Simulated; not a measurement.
**Geometry relaxation, with input and output: ZrSiO$_{3}$ (part 1 of 3)**

The run: geometry relaxation of ZrSiO$_{3}$ (5 atoms in the cell). Method and program: DFT PBE, scalar-relativistic, plane waves, PAW, no spin polarisation.

The structure was made by swapping elements on the sites of another compound; it need not be a known phase. It belongs to a series of runs on one base structure; here: Pb -> Si on all its sites, cell and atoms relaxed. Figures and captions count atoms from 1; the log counts them from 0 in places.

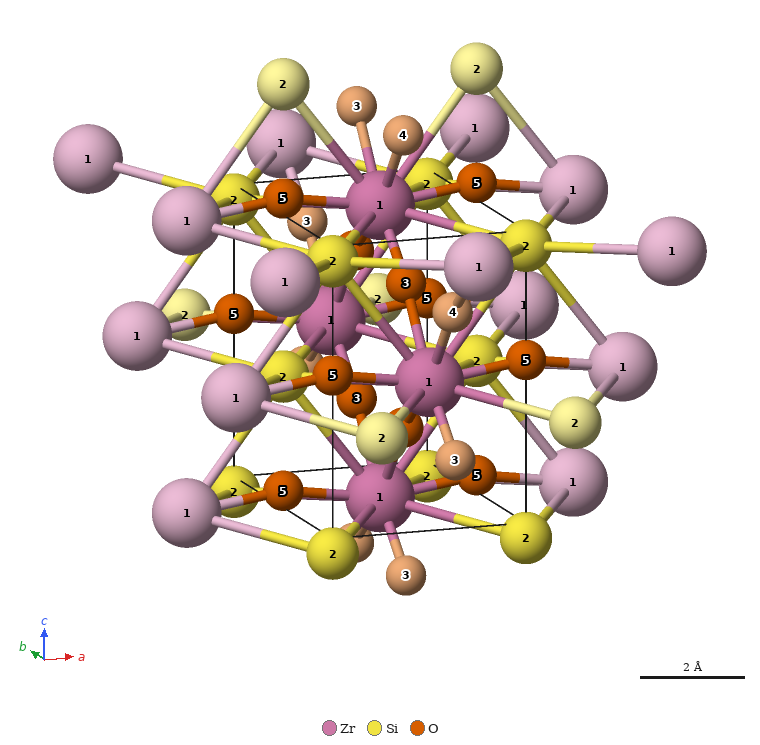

**Figure 1.** The starting structure (ball-and-stick view of the cell 2 times as large as that of the calculation, set on its symmetry axes, seen slightly off an axis; neighbours outside the cell are drawn fainter; atoms are numbered from 1 in the order of the input). An atom can appear more than once, as a periodic image.

**Input**
```yaml
crystal:
  lattice:
    - [3.9816853408, 0.0, 0.0]
    - [0.0, 2.8331664894, 2.9074664789]
    - [0.0, -2.8331664894, 2.9074664789]
  atoms:
    - { symbol: Zr, position: [0.5, 0.5079262474, 0.5079262474] }
    - { symbol: Si, position: [0.0, 0.9482902416, 0.9482902416] }
    - { symbol: O, position: [0.5, 0.0325275255, 0.5608309834] }
    - { symbol: O, position: [0.5, 0.5608309834, 0.0325275255] }
    - { symbol: O, position: [0.0, 0.5574240021, 0.5574240021] }
basis:
  ecutwfc: 420
kpoints:
  mp_grid: { grid: [6, 6, 6] }
hamiltonian:
  xc: pbe
scf:
  occupations: { method: gaussian, width: 0.1 }
output:
  forces: true
  stress: true
  eigenvalues: true
relax:
  adjacent_minimum: "off"
  f_tol: 0.05
  max_steps: 60
  cell: { stress_tol: 0.5 }
```

Launch command:
```bash
dft run input.yaml --threads 1 --pin off --max-ram 2560MiB --backend cpu --events-out ev --progress --plain --runs-dir out
```

**The program's output**
```
Engine: dft, aarch64-unknown-linux-gnu
Pseudopotentials: kind: paw
Pseudopotential: Zr, paw, valence charge 12, recommended cutoff 420 eV (normal), Zr.paw
Pseudopotential: Si, paw, valence charge 4, recommended cutoff 420 eV (normal), Si.paw
Pseudopotential: O, paw, valence charge 6, recommended cutoff 420 eV (normal), O.paw
Functional definition: PBE
  parameter kappa = 0.804
  parameter beta = 0.06672455060314922
  exchange = pbe_x(kappa = kappa, mu = beta*pi^2/3)
  correlation = pbe_c(beta = beta)
Crystal: 5 atoms, lattice volume = 65.597 Å³
Basis set: ecut = 420 eV, 1285 PW (Γ), exchange–correlation on 54×60×60 points (8 copies of the dense FFT grid, shifted against one another)
Bands: 22, of which v1, the nominal top of the filled ones, is band 17 counted from 1 (16 counted from 0)
Symmetry: 4 space group operations
Space group: Amm2 (ITA 38), of the structure as read, at distance tolerance 4.0e-5 Å
k-points: 52 of 216 (time reversal used)
Non-local potential: Zr, projectors of the file, l = 0: 3, l = 1: 2, l = 2: 2, l = 3: 2
Non-local potential: Si, projectors of the file, l = 0: 2, l = 1: 2, l = 2: 2
Non-local potential: O, projectors of the file, l = 0: 2, l = 1: 2, l = 2: 1
PAW form: soft (Blöchl's): semilocal exchange-correlation on the pseudo side does not see the compensation charge
PAW one-centre angular grid: Zr, 590 points (default); XC on 64 Gauss nodes
PAW one-centre angular grid: Si, 110 points (default); XC on 64 Gauss nodes
PAW one-centre angular grid: O, 110 points (default); XC on 64 Gauss nodes
Initial density: superposition of atomic densities (neutral atoms: chi_scale 0, normalization atom), corrected by the library's trained network
Initial wavefunctions: pseudopotential atomic-orbital guess
Functional: x = pbe(κ = 0.804, μ = 0.2195149727645171), c = pbe(β = 0.06672455060314922)
SCF iter   1: F=—  HF=-6524.365716 eV  |F-HF|=—  |Δ(HF+E_count)|=         —  Δρ=3.36e-3  dr2=5.60e-3  ethr=1.77e-3  ⟨swp⟩=5.5  Hψ=5614  notcnv=0
preconditioner: auto → Resta (q_TF=auto, 2.445 Å⁻¹)  ε∞=4.4  [insulator: Δε(μ)=1.848 eV  Ē_g=14.133 eV  σ=0.100 eV  W_gap=1.00  n_scr=18 (ndim 8)  ℏωp=25.9 eV  f_vac=0.000  D(μ)=0.00/eV (n_scr^D=0)  ε∞_Penn≈4.4]
SCF iter   2: F=—  HF=-6524.366054 eV  |F-HF|=—  |Δ(HF+E_count)|=   3.38e-4  Δρ=1.91e-3  dr2=2.08e-3  ethr=1.65e-5  ⟨swp⟩=1.7  Hψ=1598  notcnv=0
SCF iter   3: F=—  HF=-6524.366332 eV  |F-HF|=—  |Δ(HF+E_count)|=   2.78e-4  Δρ=2.41e-4  dr2=2.99e-5  ethr=6.11e-6  ⟨swp⟩=2.2  Hψ=1639  notcnv=0
SCF iter   4: F=—  HF=-6524.366499 eV  |F-HF|=—  |Δ(HF+E_count)|=   1.67e-4  Δρ=5.76e-5  dr2=1.81e-6  ethr=8.80e-8  ⟨swp⟩=2.1  Hψ=1704  notcnv=0
SCF iter   5: F=—  HF=-6524.366501 eV  |F-HF|=—  |Δ(HF+E_count)|=   1.58e-6  Δρ=1.65e-5  dr2=1.11e-7  ethr=5.31e-9  ⟨swp⟩=2.0  Hψ=1633  notcnv=0
SCF iter   6: F=-6524.366501 eV  HF=-6524.366501 eV  |F-HF|=5.08e-9  |Δ(HF+E_count)|=   1.25e-7  Δρ=4.60e-6  dr2=9.70e-9  ethr=2.94e-10  ⟨swp⟩=7.6  Hψ=5082  notcnv=0
SCF 1 converged in 6 iterations: F = -6524.366501 eV  dr2 = 9.70e-9
  greatest PAW one-centre occupation: 0.995 electrons in one spin orbital (limit 2), on the Zr atom at site 0 (counted from 0), in its partial waves of l = 0
relax step   1: F+E_penalty+E_count = -6524.36650099 eV  Δ(F+E_penalty+E_count) = +0.000e0 eV  max|allowed force component| = 2.571e0 eV/Å  Δτ_max = 0.0000 Å  P = +10.895 GPa  Ω = 65.597 Å³  (6 SCF iters, dr2 threshold 1.00e-7 eV, accepted)
Crystal: 5 atoms, lattice volume = 69.693 Å³
Basis set: ecut = 420 eV, 1361 PW (Γ), exchange–correlation on 54×60×60 points (8 copies of the dense FFT grid, shifted against one another)
Initial density: handed on by an earlier stage of this run
Initial wavefunctions: those handed on with the density
iter 1 solved again at ethr=1.00e-3 eV; its pass at ethr=3.10e-3 eV (dr2=3.41e-1 eV) is discarded
SCF iter   1: F=—  HF=-6525.348807 eV  |F-HF|=—  |Δ(HF+E_count)|=         —  Δρ=1.58e-2  dr2=3.42e-1  ethr=1.00e-3  ⟨swp⟩=1.0  Hψ=7834  notcnv=0
preconditioner: auto → Resta (q_TF=auto, 2.421 Å⁻¹)  ε∞=5.7  [insulator: Δε(μ)=1.909 eV  Ē_g=10.475 eV  σ=0.100 eV  W_gap=1.00  n_scr=18 (ndim 8)  ℏωp=22.7 eV  f_vac=0.013  D(μ)=0.00/eV (n_scr^D=0)  ε∞_Penn≈5.7]
SCF iter   2: F=—  HF=-6525.261978 eV  |F-HF|=—  |Δ(HF+E_count)|=   8.68e-2  Δρ=8.11e-3  dr2=8.17e-2  ethr=1.00e-3  ⟨swp⟩=2.3  Hψ=1572  notcnv=0
SCF iter   3: F=—  HF=-6525.238633 eV  |F-HF|=—  |Δ(HF+E_count)|=   2.33e-2  Δρ=5.28e-3  dr2=2.16e-2  ethr=2.40e-4  ⟨swp⟩=2.3  Hψ=2270  notcnv=0  defer=52
SCF iter   4: F=—  HF=-6525.233776 eV  |F-HF|=—  |Δ(HF+E_count)|=   4.86e-3  Δρ=1.09e-3  dr2=9.32e-4  ethr=6.35e-5  ⟨swp⟩=2.0  Hψ=1566  notcnv=0  defer=52
SCF iter   5: F=—  HF=-6525.233933 eV  |F-HF|=—  |Δ(HF+E_count)|=   1.57e-4  Δρ=7.54e-4  dr2=3.23e-4  ethr=2.74e-6  ⟨swp⟩=2.0  Hψ=1625  notcnv=0  defer=52
SCF iter   6: F=—  HF=-6525.233922 eV  |F-HF|=—  |Δ(HF+E_count)|=   1.12e-5  Δρ=2.15e-4  dr2=3.62e-5  ethr=9.50e-7  ⟨swp⟩=2.0  Hψ=1772  notcnv=0  defer=52
SCF iter   7: F=—  HF=-6525.233933 eV  |F-HF|=—  |Δ(HF+E_count)|=   1.12e-5  Δρ=4.81e-5  dr2=2.66e-6  ethr=1.06e-7  ⟨swp⟩=2.0  Hψ=1562  notcnv=0  defer=52
SCF iter   8: F=-6525.233934 eV  HF=-6525.233934 eV  |F-HF|=8.37e-8  |Δ(HF+E_count)|=   1.41e-6  Δρ=1.21e-5  dr2=1.46e-7  ethr=1.47e-9  ⟨swp⟩=8.6  Hψ=5272  notcnv=0
SCF 2 converged in 8 iterations: F = -6525.233934 eV  dr2 = 1.46e-7
relax step   2: F+E_penalty+E_count = -6525.23393439 eV  Δ(F+E_penalty+E_count) = -8.674e-1 eV  max|allowed force component| = 2.395e0 eV/Å  Δτ_max = 0.1948 Å  P = -0.195 GPa  Ω = 69.693 Å³  energy of the carried Pulay correction = -1.422e-2 eV  (8 SCF iters, dr2 threshold 5.00e-7 eV, accepted)
Crystal: 5 atoms, lattice volume = 70.101 Å³
iter 1 solved again at ethr=9.75e-4 eV; its pass at ethr=3.10e-3 eV (dr2=3.32e-1 eV) is discarded
SCF iter   1: F=—  HF=-6525.936555 eV  |F-HF|=—  |Δ(HF+E_count)|=         —  Δρ=1.87e-2  dr2=3.33e-1  ethr=9.75e-4  ⟨swp⟩=1.0  Hψ=8102  notcnv=0
preconditioner: auto → Resta (q_TF=auto, 2.418 Å⁻¹)  ε∞=5.2  [insulator: Δε(μ)=2.136 eV  Ē_g=11.080 eV  σ=0.100 eV  W_gap=1.00  n_scr=18 (ndim 8)  ℏωp=22.6 eV  f_vac=0.027  D(μ)=0.00/eV (n_scr^D=0)  ε∞_Penn≈5.2]
SCF iter   2: F=—  HF=-6525.846114 eV  |F-HF|=—  |Δ(HF+E_count)|=   9.04e-2  Δρ=8.98e-3  dr2=9.39e-2  ethr=9.75e-4  ⟨swp⟩=2.2  Hψ=1906  notcnv=0  defer=1
SCF iter   3: F=—  HF=-6525.818074 eV  |F-HF|=—  |Δ(HF+E_count)|=   2.80e-2  Δρ=5.59e-3  dr2=1.62e-2  ethr=2.76e-4  ⟨swp⟩=2.0  Hψ=1934  notcnv=0  defer=3
SCF iter   4: F=—  HF=-6525.814540 eV  |F-HF|=—  |Δ(HF+E_count)|=   3.53e-3  Δρ=1.10e-3  dr2=1.10e-3  ethr=4.76e-5  ⟨swp⟩=2.0  Hψ=2085  notcnv=0  defer=3
SCF iter   5: F=—  HF=-6525.814788 eV  |F-HF|=—  |Δ(HF+E_count)|=   2.48e-4  Δρ=8.12e-4  dr2=3.93e-4  ethr=3.22e-6  ⟨swp⟩=2.0  Hψ=1612  notcnv=0  defer=3
SCF iter   6: F=—  HF=-6525.814723 eV  |F-HF|=—  |Δ(HF+E_count)|=   6.46e-5  Δρ=2.16e-4  dr2=4.12e-5  ethr=1.16e-6  ⟨swp⟩=2.0  Hψ=1717  notcnv=0  defer=3
SCF iter   7: F=—  HF=-6525.814735 eV  |F-HF|=—  |Δ(HF+E_count)|=   1.15e-5  Δρ=4.69e-5  dr2=2.46e-6  ethr=1.21e-7  ⟨swp⟩=2.0  Hψ=1581  notcnv=0  defer=3
SCF iter   8: F=-6525.814737 eV  HF=-6525.814737 eV  |F-HF|=1.60e-7  |Δ(HF+E_count)|=   2.05e-6  Δρ=1.14e-5  dr2=1.47e-7  ethr=1.47e-9  ⟨swp⟩=8.8  Hψ=5310  notcnv=0
SCF 3 converged in 8 iterations: F = -6525.814737 eV  dr2 = 1.47e-7
relax step   3: F+E_penalty+E_count = -6525.81473688 eV  Δ(F+E_penalty+E_count) = -5.808e-1 eV  max|allowed force component| = 1.083e0 eV/Å  Δτ_max = 0.1952 Å  P = +2.298 GPa  Ω = 70.101 Å³  energy of the carried Pulay correction = -1.558e-2 eV  (8 SCF iters, dr2 threshold 5.00e-7 eV, accepted)
Crystal: 5 atoms, lattice volume = 70.715 Å³
Basis set: ecut = 420 eV, 1371 PW (Γ), exchange–correlation on 54×60×60 points (8 copies of the dense FFT grid, shifted against one another)
iter 1 solved again at ethr=2.93e-5 eV; its pass at ethr=3.10e-3 eV (dr2=9.97e-3 eV) is discarded
SCF iter   1: F=—  HF=-6525.855711 eV  |F-HF|=—  |Δ(HF+E_count)|=         —  Δρ=4.68e-3  dr2=9.80e-3  ethr=2.93e-5  ⟨swp⟩=1.2  Hψ=7161  notcnv=0
preconditioner: auto → Resta (q_TF=auto, 2.415 Å⁻¹)  ε∞=5.3  [insulator: Δε(μ)=2.131 eV  Ē_g=10.914 eV  σ=0.100 eV  W_gap=1.00  n_scr=18 (ndim 8)  ℏωp=22.5 eV  f_vac=0.023  D(μ)=0.00/eV (n_scr^D=0)  ε∞_Penn≈5.3]
SCF iter   2: F=—  HF=-6525.853891 eV  |F-HF|=—  |Δ(HF+E_count)|=   1.82e-3  Δρ=2.36e-3  dr2=2.57e-3  ethr=2.88e-5  ⟨swp⟩=2.3  Hψ=1826  notcnv=0
SCF iter   3: F=—  HF=-6525.853466 eV  |F-HF|=—  |Δ(HF+E_count)|=   4.25e-4  Δρ=1.00e-3  dr2=5.81e-4  ethr=7.55e-6  ⟨swp⟩=2.0  Hψ=1659  notcnv=0
SCF iter   4: F=—  HF=-6525.853347 eV  |F-HF|=—  |Δ(HF+E_count)|=   1.20e-4  Δρ=1.95e-4  dr2=2.53e-5  ethr=1.71e-6  ⟨swp⟩=2.0  Hψ=1767  notcnv=0
SCF iter   5: F=—  HF=-6525.853365 eV  |F-HF|=—  |Δ(HF+E_count)|=   1.82e-5  Δρ=1.06e-4  dr2=7.42e-6  ethr=7.43e-8  ⟨swp⟩=2.4  Hψ=1777  notcnv=0
SCF iter   6: F=—  HF=-6525.853365 eV  |F-HF|=—  |Δ(HF+E_count)|=   3.53e-7  Δρ=4.18e-5  dr2=1.01e-6  ethr=2.18e-8  ⟨swp⟩=2.0  Hψ=1753  notcnv=0
SCF iter   7: F=-6525.853365 eV  HF=-6525.853365 eV  |F-HF|=5.84e-8  |Δ(HF+E_count)|=   5.02e-7  Δρ=9.29e-6  dr2=6.50e-8  ethr=1.47e-9  ⟨swp⟩=5.0  Hψ=4666  notcnv=0
SCF 4 converged in 7 iterations: F = -6525.853365 eV  dr2 = 6.50e-8
relax step   4: F+E_penalty+E_count = -6525.85336536 eV  Δ(F+E_penalty+E_count) = -3.863e-2 eV  max|allowed force component| = 6.488e-1 eV/Å  Δτ_max = 0.0423 Å  P = -0.123 GPa  Ω = 70.715 Å³  energy of the carried Pulay correction = -1.763e-2 eV  (7 SCF iters, dr2 threshold 5.00e-7 eV, accepted)
Crystal: 5 atoms, lattice volume = 71.155 Å³
Basis set: ecut = 420 eV, 1383 PW (Γ), exchange–correlation on 54×60×60 points (8 copies of the dense FFT grid, shifted against one another)
iter 1 solved again at ethr=9.91e-6 eV; its pass at ethr=3.10e-3 eV (dr2=3.37e-3 eV) is discarded
SCF iter   1: F=—  HF=-6525.866863 eV  |F-HF|=—  |Δ(HF+E_count)|=         —  Δρ=2.24e-3  dr2=3.39e-3  ethr=9.91e-6  ⟨swp⟩=2.0  Hψ=6883  notcnv=0
preconditioner: auto → Resta (q_TF=auto, 2.412 Å⁻¹)  ε∞=5.2  [insulator: Δε(μ)=2.146 eV  Ē_g=10.901 eV  σ=0.100 eV  W_gap=1.00  n_scr=18 (ndim 8)  ℏωp=22.4 eV  f_vac=0.024  D(μ)=0.00/eV (n_scr^D=0)  ε∞_Penn≈5.2]
SCF iter   2: F=—  HF=-6525.866196 eV  |F-HF|=—  |Δ(HF+E_count)|=   6.67e-4  Δρ=1.19e-3  dr2=8.67e-4  ethr=9.91e-6  ⟨swp⟩=2.0  Hψ=1490  notcnv=0
SCF iter   3: F=—  HF=-6525.866030 eV  |F-HF|=—  |Δ(HF+E_count)|=   1.66e-4  Δρ=6.25e-4  dr2=2.76e-4  ethr=2.55e-6  ⟨swp⟩=2.0  Hψ=1706  notcnv=0
SCF iter   4: F=—  HF=-6525.865960 eV  |F-HF|=—  |Δ(HF+E_count)|=   6.96e-5  Δρ=1.09e-4  dr2=6.96e-6  ethr=8.13e-7  ⟨swp⟩=2.5  Hψ=1766  notcnv=0
SCF iter   5: F=—  HF=-6525.865963 eV  |F-HF|=—  |Δ(HF+E_count)|=   2.48e-6  Δρ=7.24e-5  dr2=2.85e-6  ethr=2.05e-8  ⟨swp⟩=2.0  Hψ=1790  notcnv=0
SCF iter   6: F=-6525.865963 eV  HF=-6525.865963 eV  |F-HF|=1.06e-7  |Δ(HF+E_count)|=   4.00e-8  Δρ=1.41e-5  dr2=1.39e-7  ethr=1.47e-9  ⟨swp⟩=3.0  Hψ=4416  notcnv=0
SCF 5 converged in 6 iterations: F = -6525.865963 eV  dr2 = 1.39e-7
relax step   5: F+E_penalty+E_count = -6525.86596281 eV  Δ(F+E_penalty+E_count) = -1.260e-2 eV  max|allowed force component| = 4.232e-1 eV/Å  Δτ_max = 0.0160 Å  P = -0.618 GPa  Ω = 71.155 Å³  energy of the carried Pulay correction = -1.908e-2 eV  (6 SCF iters, dr2 threshold 5.00e-7 eV, accepted)
Crystal: 5 atoms, lattice volume = 70.872 Å³
Basis set: ecut = 420 eV, 1387 PW (Γ), exchange–correlation on 54×60×60 points (8 copies of the dense FFT grid, shifted against one another)
iter 1 solved again at ethr=4.92e-5 eV; its pass at ethr=3.10e-3 eV (dr2=1.67e-2 eV) is discarded
SCF iter   1: F=—  HF=-6525.879244 eV  |F-HF|=—  |Δ(HF+E_count)|=         —  Δρ=4.52e-3  dr2=1.65e-2  ethr=4.92e-5  ⟨swp⟩=1.0  Hψ=7115  notcnv=0
preconditioner: auto → Resta (q_TF=auto, 2.414 Å⁻¹)  ε∞=5.2  [insulator: Δε(μ)=2.073 eV  Ē_g=10.993 eV  σ=0.100 eV  W_gap=1.00  n_scr=18 (ndim 8)  ℏωp=22.5 eV  f_vac=0.024  D(μ)=0.00/eV (n_scr^D=0)  ε∞_Penn≈5.2]
SCF iter   2: F=—  HF=-6525.875203 eV  |F-HF|=—  |Δ(HF+E_count)|=   4.04e-3  Δρ=2.44e-3  dr2=3.95e-3  ethr=4.85e-5  ⟨swp⟩=2.4  Hψ=1813  notcnv=0
SCF iter   3: F=—  HF=-6525.874220 eV  |F-HF|=—  |Δ(HF+E_count)|=   9.83e-4  Δρ=1.27e-3  dr2=9.80e-4  ethr=1.16e-5  ⟨swp⟩=2.0  Hψ=1753  notcnv=0
SCF iter   4: F=—  HF=-6525.874015 eV  |F-HF|=—  |Δ(HF+E_count)|=   2.05e-4  Δρ=2.72e-4  dr2=5.18e-5  ethr=2.88e-6  ⟨swp⟩=2.0  Hψ=1657  notcnv=0
SCF iter   5: F=—  HF=-6525.873999 eV  |F-HF|=—  |Δ(HF+E_count)|=   1.64e-5  Δρ=1.68e-4  dr2=1.74e-5  ethr=1.52e-7  ⟨swp⟩=2.0  Hψ=1739  notcnv=0
SCF iter   6: F=—  HF=-6525.873997 eV  |F-HF|=—  |Δ(HF+E_count)|=   1.82e-6  Δρ=3.77e-5  dr2=1.02e-6  ethr=5.11e-8  ⟨swp⟩=2.0  Hψ=1719  notcnv=0
SCF iter   7: F=-6525.873998 eV  HF=-6525.873998 eV  |F-HF|=8.38e-8  |Δ(HF+E_count)|=   1.08e-6  Δρ=8.19e-6  dr2=7.12e-8  ethr=1.47e-9  ⟨swp⟩=5.0  Hψ=4724  notcnv=0
SCF 6 converged in 7 iterations: F = -6525.873998 eV  dr2 = 7.12e-8
relax step   6: F+E_penalty+E_count = -6525.87399792 eV  Δ(F+E_penalty+E_count) = -8.035e-3 eV  max|allowed force component| = 2.078e-1 eV/Å  Δτ_max = 0.0270 Å  P = +0.619 GPa  Ω = 70.872 Å³  energy of the carried Pulay correction = -1.815e-2 eV  (7 SCF iters, dr2 threshold 5.00e-7 eV, accepted)
Crystal: 5 atoms, lattice volume = 71.042 Å³
Basis set: ecut = 420 eV, 1375 PW (Γ), exchange–correlation on 54×60×60 points (8 copies of the dense FFT grid, shifted against one another)
iter 1 solved again at ethr=4.73e-6 eV; its pass at ethr=3.10e-3 eV (dr2=1.61e-3 eV) is discarded
SCF iter   1: F=—  HF=-6525.878089 eV  |F-HF|=—  |Δ(HF+E_count)|=         —  Δρ=1.79e-3  dr2=1.57e-3  ethr=4.73e-6  ⟨swp⟩=2.0  Hψ=7626  notcnv=0
preconditioner: auto → Resta (q_TF=auto, 2.413 Å⁻¹)  ε∞=5.2  [insulator: Δε(μ)=2.095 eV  Ē_g=10.985 eV  σ=0.100 eV  W_gap=1.00  n_scr=18 (ndim 8)  ℏωp=22.5 eV  f_vac=0.022  D(μ)=0.00/eV (n_scr^D=0)  ε∞_Penn≈5.2]
SCF iter   2: F=—  HF=-6525.877934 eV  |F-HF|=—  |Δ(HF+E_count)|=   1.55e-4  Δρ=1.01e-3  dr2=5.44e-4  ethr=4.62e-6  ⟨swp⟩=1.0  Hψ=1144  notcnv=0
SCF iter   3: F=—  HF=-6525.877924 eV  |F-HF|=—  |Δ(HF+E_count)|=   1.06e-5  Δρ=4.42e-4  dr2=1.14e-4  ethr=1.60e-6  ⟨swp⟩=2.0  Hψ=1660  notcnv=0
SCF iter   4: F=—  HF=-6525.877898 eV  |F-HF|=—  |Δ(HF+E_count)|=   2.56e-5  Δρ=1.00e-4  dr2=5.71e-6  ethr=3.34e-7  ⟨swp⟩=2.0  Hψ=1744  notcnv=0
SCF iter   5: F=—  HF=-6525.877901 eV  |F-HF|=—  |Δ(HF+E_count)|=   3.31e-6  Δρ=5.82e-5  dr2=2.29e-6  ethr=1.68e-8  ⟨swp⟩=2.0  Hψ=1735  notcnv=0
SCF iter   6: F=-6525.877901 eV  HF=-6525.877901 eV  |F-HF|=1.40e-7  |Δ(HF+E_count)|=   7.60e-8  Δρ=1.50e-5  dr2=1.52e-7  ethr=1.47e-9  ⟨swp⟩=3.0  Hψ=4321  notcnv=0
SCF 7 converged in 6 iterations: F = -6525.877901 eV  dr2 = 1.52e-7
relax step   7: F+E_penalty+E_count = -6525.87790127 eV  Δ(F+E_penalty+E_count) = -3.903e-3 eV  max|allowed force component| = 9.745e-2 eV/Å  Δτ_max = 0.0160 Å  P = -0.227 GPa  Ω = 71.042 Å³  energy of the carried Pulay correction = -1.871e-2 eV  (6 SCF iters, dr2 threshold 5.00e-7 eV, accepted)
Crystal: 5 atoms, lattice volume = 70.957 Å³
iter 1 solved again at ethr=1.28e-6 eV; its pass at ethr=3.10e-3 eV (dr2=4.35e-4 eV) is discarded
SCF iter   1: F=—  HF=-6525.879939 eV  |F-HF|=—  |Δ(HF+E_count)|=         —  Δρ=1.07e-3  dr2=4.36e-4  ethr=1.28e-6  ⟨swp⟩=2.0  Hψ=7854  notcnv=0
preconditioner: auto → Resta (q_TF=auto, 2.413 Å⁻¹)  ε∞=5.2  [insulator: Δε(μ)=2.097 eV  Ē_g=10.990 eV  σ=0.100 eV  W_gap=1.00  n_scr=18 (ndim 8)  ℏωp=22.5 eV  f_vac=0.023  D(μ)=0.00/eV (n_scr^D=0)  ε∞_Penn≈5.2]
SCF iter   2: F=—  HF=-6525.879907 eV  |F-HF|=—  |Δ(HF+E_count)|=   3.16e-5  Δρ=5.56e-4  dr2=1.12e-4  ethr=1.28e-6  ⟨swp⟩=2.7  Hψ=1858  notcnv=0
SCF iter   3: F=—  HF=-6525.879919 eV  |F-HF|=—  |Δ(HF+E_count)|=   1.19e-5  Δρ=2.65e-4  dr2=3.83e-5  ethr=3.29e-7  ⟨swp⟩=2.2  Hψ=1609  notcnv=0
SCF iter   4: F=—  HF=-6525.879923 eV  |F-HF|=—  |Δ(HF+E_count)|=   4.04e-6  Δρ=5.44e-5  dr2=2.15e-6  ethr=1.13e-7  ⟨swp⟩=2.1  Hψ=1530  notcnv=0
SCF iter   5: F=—  HF=-6525.879924 eV  |F-HF|=—  |Δ(HF+E_count)|=   1.04e-6  Δρ=4.01e-5  dr2=8.67e-7  ethr=1.47e-9  ⟨swp⟩=6.0  Hψ=5172  notcnv=0
SCF iter   6: F=-6525.879924 eV  HF=-6525.879924 eV  |F-HF|=3.79e-8  |Δ(HF+E_count)|=   3.60e-8  Δρ=7.78e-6  dr2=3.04e-8  ethr=1.47e-9  ⟨swp⟩=4.8  Hψ=4360  notcnv=0
SCF 8 converged in 6 iterations: F = -6525.879924 eV  dr2 = 3.04e-8
relax step   8: F+E_penalty+E_count = -6525.87992438 eV  Δ(F+E_penalty+E_count) = -2.023e-3 eV  max|allowed force component| = 4.574e-2 eV/Å  Δτ_max = 0.0068 Å  P = -0.016 GPa  Ω = 70.957 Å³  energy of the carried Pulay correction = -1.843e-2 eV  (6 SCF iters, dr2 threshold 5.00e-7 eV, accepted)
Initial wavefunctions: pseudopotential atomic-orbital guess (no wavefunctions were taken with the density)
iter 1 solved again at ethr=2.82e-7 eV; its pass at ethr=3.10e-3 eV (dr2=9.58e-5 eV) is discarded
```

Time and hardware: the PBE cell relaxation behind this (5 atoms in its input) took 91 s of wall time on one thread of Arm Neoverse V2, with a peak memory of 0.4 GiB. The host was shared, so the time is rough. The program was a development build.
